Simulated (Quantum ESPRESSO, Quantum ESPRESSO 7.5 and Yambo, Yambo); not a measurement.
# Te2Mo (P6_3/mmc): Bethe-Salpeter spectra with Yambo

Wanted: excitons and ε₂ of Te2Mo (P6_3/mmc), with cost.

Program: Quantum ESPRESSO 7.5 and Yambo 5.3.0. Level of theory: PBE and many-body steps on it, plane waves. Results are calculated unless marked as measured.

## Step 1: The structure

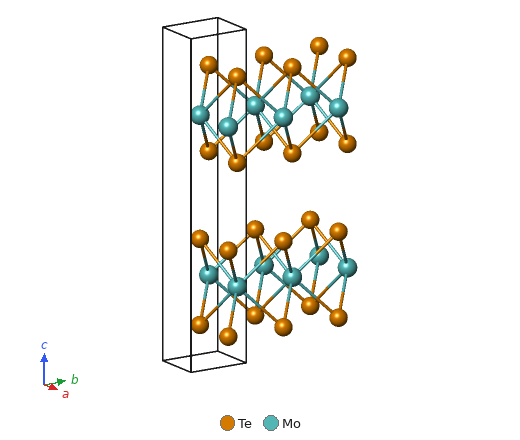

The starting structure, seen slightly off an axis (tellurium orange, molybdenum teal). 2×3×1 cells are drawn.

The cell and positions come from the Crystallography Open Database and are kept as given unless a step says otherwise. Spin-orbit coupling is left out unless a step names it.

## Step 2: Empty states on the mesh, 3×3×1 mesh, 182 bands

This step: Quantum ESPRESSO 7.5; DFT, PBE, plane waves, norm-conserving pseudopotentials.

The sums over transitions need many empty states on a uniform mesh; this step solves for them.

pw.in reads:

```
&control
  calculation = 'nscf'
  prefix = 'x'
  outdir = 'o'
  pseudo_dir = 'pseudo'
/
&system
  ibrav = 0
  nat = 6
  ntyp = 2
  ecutwfc = 88.0
  nbnd = 182
  force_symmorphic = .true.
/
&electrons
  conv_thr = 1e-9
  electron_maxstep = 80
  diago_full_acc = .true.
  diago_thr_init = 5e-6
/
ATOMIC_SPECIES
  Te 127.6 Te.upf
  Mo 95.95 Mo.upf
CELL_PARAMETERS angstrom
  3.5182000000 -0.0000000000 0.0000000000
  -1.7591000000 3.0468505756 0.0000000000
  0.0000000000 0.0000000000 13.9736000000
ATOMIC_POSITIONS crystal
  Te 0.3333333333 0.6666666667 0.6210000000
  Te 0.6666666667 0.3333333333 0.1210000000
  Te 0.3333333333 0.6666666667 0.8790000000
  Te 0.6666666667 0.3333333333 0.3790000000
  Mo 0.3333333333 0.6666666667 0.2500000000
  Mo 0.6666666667 0.3333333333 0.7500000000
K_POINTS automatic
  3 3 1 0 0 0
```

On the command line:

```bash
OMP_NUM_THREADS=1 mpirun -n 8 pw.x -nk 4 -in pw.in > pw.out
```

What it wrote:

```text
Program PWSCF v.7.5 starts

     This program is part of the open-source Quantum ESPRESSO suite
     for quantum simulation of materials; please cite
         "P. Giannozzi et al., J. Phys.:Condens. Matter 21 395502 (2009);
         "P. Giannozzi et al., J. Phys.:Condens. Matter 29 465901 (2017);
         "P. Giannozzi et al., J. Chem. Phys. 152 154105 (2020);
     in publications or presentations arising from this work. More details at

     Atomic positions and unit cell read from directory:
     o/x.save/

     Message from routine setup:
[...]
-145.4667-145.4667-145.4667-145.4667 -95.5149 -95.5149 -95.5149 -95.5149
[...]
19.1512  19.7453  21.7381  22.2567  22.2567  23.5556  23.5556  23.8736
     [... 11 further rows ...]
    48.6273  49.0150  49.0433  49.1662  50.3709  50.3709  50.4808  50.4808
    51.7525  51.8918  52.2842  52.2842  52.9717  52.9721

     highest occupied, lowest unoccupied level (ev):    13.9010   14.8757

     XML data file, pseudopotentials, collected wavefunctions

=------------------------------------------------------------------------------=
   JOB DONE.
=------------------------------------------------------------------------------=
```

Run time: 24 s. Hardware: 8 MPI ranks of Arm Neoverse V2, shared host; peak memory 1.2 GiB.

This step gave:

```yaml
gap: 0.9746 eV
k_of_the_valence_top: 0, 0, 0
k_of_the_conduction_bottom: 0.3333, 0.3333, 0
least_direct_gap: 1.038 eV
k_points_computed: 3
lowest_point_of_the_top_converged_band_above_the_valence_top: 39.07 eV
```

On this mesh the gap is 0.975 eV.

The density comes from a self-consistent run that is not shown.

## Step 3: Conversion and set-up

This step: Yambo 5.3.0; conversion and set-up on PBE, plane waves, norm-conserving pseudopotentials.

The states are converted to the many-body program's format and the q mesh is built.

On the command line:

```bash
(cd o/x.save; p2y > p2y.log; mv SAVE ../..); yambo > setup.log
```

What it wrote:

```text
 Yambo, version 5.3.0

 [02] CORE Variables Setup
 =========================

  [02.01] Unit cells
  ==================

  Cell kind             :  HCP
  Atoms in the cell     :  Te  Mo
  number of Te atoms    :   4
  number of Mo atoms    :  2

  List of atomic masses
  Mass of Te    :  127.6000
  Mass of Mo    :  95.95000

  List of atomic coordinates    : [cc]
  Te1       : -0.33242E-09   3.8385       16.398      order 1
  Te2       :  3.324217  1.919238  3.195160  order 2
  Te3       : -0.33242E-09   3.8385       23.211      order 3
[...]
0.000000  0.000000  0.000000  0.000000  0.000000  0.000000  0.000000  0.000000

 [03] Transferred momenta grid and indexing
 ==========================================

 IBZ Q-points                                      :  3
 BZ  Q-points                                      :   9

 K/Q-points units:
 rlu = crystal or reduced units; cc = cartesian coordinates; iku = interal k-units

 Q [1]          [rlu]:  0.000000  0.000000  0.000000
 Q [2]          [rlu]:  0.88392E-16  0.33333       0.0000
 Q [3]          [rlu]:  0.333333  0.333333  0.000000

  [03.01] X indexes
  =================

   [03.01.01] Sigma indexes
   ========================

 [06] Game Over & Game summary
```

## Step 4: Screening and self-energy, 3×3×1 mesh, 182 bands, screening to 95.2 eV

Now the one-shot GW correction: screening in the RPA, then the self-energy of the levels asked for.

This step: G0W0 on PBE, plane waves, norm-conserving pseudopotentials.

gw1.in reads:

```
HF_and_locXC
gw0
dyson
ppa
em1d
rim_cut
RandQpts= 1000000
RandGvec= 1 RL
EXXRLvcs= 88 Ry
VXCRLvcs= 352 Ry
Chimod= "HARTREE"
% BndsRnXp
 1 | 182 |
%
NGsBlkXp= 7 Ry
% LongDrXp
 1 | 1 | 1 |
%
% GbndRnge
 1 | 182 |
%
DysSolver= "n"
ExtendOut
PPAPntXp= 27.21138 eV
% QPkrange
 1 | 1 | 61 | 64 |
 3 | 3 | 61 | 64 |
%
```

On the command line:

```bash
OMP_NUM_THREADS=2 mpirun -n 4 yambo -F gw1.in -J gw1 -C gw1 > gw1.log
```

What it wrote:

```text
 Yambo, version 5.3.0

 [02] CORE Variables Setup
 =========================

  [... cell, symmetries and grids as in the set-up ...]

  [02.05] Energies & Occupations
  ==============================

  [X] === General ===
  [X] Electronic Temperature                        :  0.000000  0.000000 [eV K]
  [X] Bosonic    Temperature                        :  0.000000  0.000000 [eV K]
  [X] Finite Temperature mode                       : no
  [X] El. density                                   :  0.82783E+24 [cm-3]
[...]
QP @ state[ 1 ] b range                          :   61   64
   QP @ state[ 2 ] K range                          :  3  3
   QP @ state[ 2 ] b range                          :   61   64
   GF energies kind                                 : Perdew, Burke & Ernzerhof(X)+Perdew, Burke & Ernzerhof(C)
   GF WF`s kind                                     : Perdew, Burke & Ernzerhof(X)+Perdew, Burke & Ernzerhof(C)
   Xs energies kind                                 : Perdew, Burke & Ernzerhof(X)+Perdew, Burke & Ernzerhof(C)
   Xs WF`s kind                                     : Perdew, Burke & Ernzerhof(X)+Perdew, Burke & Ernzerhof(C)

 [11] Game Over & Game summary
```

This step gave:

```
G0W0 gap on the points computed              : 1.425 eV
starting gap on the mesh                     : 0.9746 eV
k of the valence top                         : 0, 0, 0
k of the conduction bottom                   : 0.3333, 0.3333, 0
least direct G0W0 gap on the computed points : 1.471 eV
```

The gap on the mesh goes from 0.97 eV to 1.42 eV, a correction of +0.45 eV.

The gap opens by 0.450 eV; the next steps shift the empty bands rigidly by 0.433 eV, the correction at the start's least direct gap. The exciton steps add spin-orbit coupling, which this shift does not hold.

## Step 5: Empty states on the mesh, 3×3×1 mesh, 194 bands

This step: Quantum ESPRESSO 7.5; DFT, PBE with spin-orbit coupling, plane waves, norm-conserving pseudopotentials.

Changes to pw.in since step 2:

```diff
@@ -11,4 +11,6 @@
   ecutwfc = 88.0
-  nbnd = 182
+  nbnd = 194
   force_symmorphic = .true.
+  noncolin = .true.
+  lspinorb = .true.
 /
```

On the command line:

```bash
OMP_NUM_THREADS=1 mpirun -n 8 pw.x -nk 4 -in pw.in > pw.out
```

What it wrote:

```text
[banner, memory and clock lines left out]
Program PWSCF v.7.5 starts

     Atomic positions and unit cell read from directory:
     o/x.save/

     Message from routine setup:
     using ibrav=0 with symmetry is DISCOURAGED, use correct ibrav instead

     Message from routine divide_et_impera:
     suboptimal parallelization: some nodes have no k-points

     bravais-lattice index     =            0
     lattice parameter (alat)  =       6.6484  a.u.
     unit-cell volume          =    1010.8264 (a.u.)^3
     number of atoms/cell      =            6
[...]
[... 13 further rows ...]
[...]
29.5234  29.5234

          k = 0.3333 0.5774 0.0000 ( 14094 PWs)   bands (ev):

  -145.2911-145.2911-145.2911-145.2911-145.2910-145.2910-145.2910-145.2910
  -102.1088-102.1088-102.1088-102.1088-102.1087-102.1087-102.1087-102.1087
[...]
-22.0904 -22.0904 -22.0811 -22.0811 -22.0584 -22.0584 -22.0353 -22.0353
     [... 13 further rows ...]
    28.1752  28.1752  29.2371  29.2371  29.3263  29.3263  30.1108  30.1109
    30.5010  30.5011

     highest occupied, lowest unoccupied level (ev):    13.9450   14.8729

     XML data file, pseudopotentials, collected wavefunctions
```

Run time: 30 s. Hardware: 8 MPI ranks; peak memory 2 GiB.

This step gave:

```
gap                                                           : 0.9280 eV
k of the valence top                                          : 0, 0, 0
k of the conduction bottom                                    : 0.3333, 0.3333, 0
least direct gap                                              : 0.9720 eV
k points computed                                             : 3
lowest point of the top converged band, above the valence top : 14.74 eV
```

On this mesh the gap is 0.928 eV.

The density comes from a self-consistent run that is not shown, made with spin-orbit coupling and fully relativistic files.

## Step 6: Conversion and set-up

This step: Yambo 5.3.0; conversion and set-up on PBE with spin-orbit coupling, plane waves, norm-conserving pseudopotentials.

On the command line:

```bash
(cd o/x.save; p2y > p2y.log; mv SAVE ../..); yambo > setup.log
```

What it wrote:

```text
 Yambo, version 5.3.0

 [02] CORE Variables Setup
 =========================

  [02.01] Unit cells
  ==================

  Cell kind             :  HCP
  Atoms in the cell     :  Te  Mo
  number of Te atoms    :   4
  number of Mo atoms    :  2

  List of atomic masses
  Mass of Te    :  127.6000
  Mass of Mo    :  95.95000

  List of atomic coordinates    : [cc]
  Te1       : -0.33242E-09   3.8385       16.398      order 1
  Te2       :  3.324217  1.919238  3.195160  order 2
  Te3       : -0.33242E-09   3.8385       23.211      order 3
[...]
0.000000  0.000000  0.000000  0.000000  0.000000  0.000000  0.000000  0.000000
   0.000000  0.000000

 [03] Transferred momenta grid and indexing
 ==========================================

 IBZ Q-points                                      :  3
 BZ  Q-points                                      :   9

 K/Q-points units:
 rlu = crystal or reduced units; cc = cartesian coordinates; iku = interal k-units

 Q [1]          [rlu]:  0.000000  0.000000  0.000000
 Q [2]          [rlu]:  0.88392E-16  0.33333       0.0000
 Q [3]          [rlu]:  0.333333  0.333333  0.000000

  [03.01] X indexes
  =================

   [03.01.01] Sigma indexes
   ========================

 [06] Game Over & Game summary
```

(Part 1 of 2 ends here.)

[Paths, hosts, dates, memory and timing lines, banners, echoed tables and standing remarks are left out of the program output.]

[Logs are printed without paths, hosts, clocks, repeated set-up lines and the standing remarks that a program may print on its own settings, such as how far it seeks lower states.]

[Runs of the session that timed out or met a known fault of the program may be left out.]

[Hosts, paths, dates, database ids (printed as entryN), source tags and the programs' standing remarks are cut or masked in the printed files.]
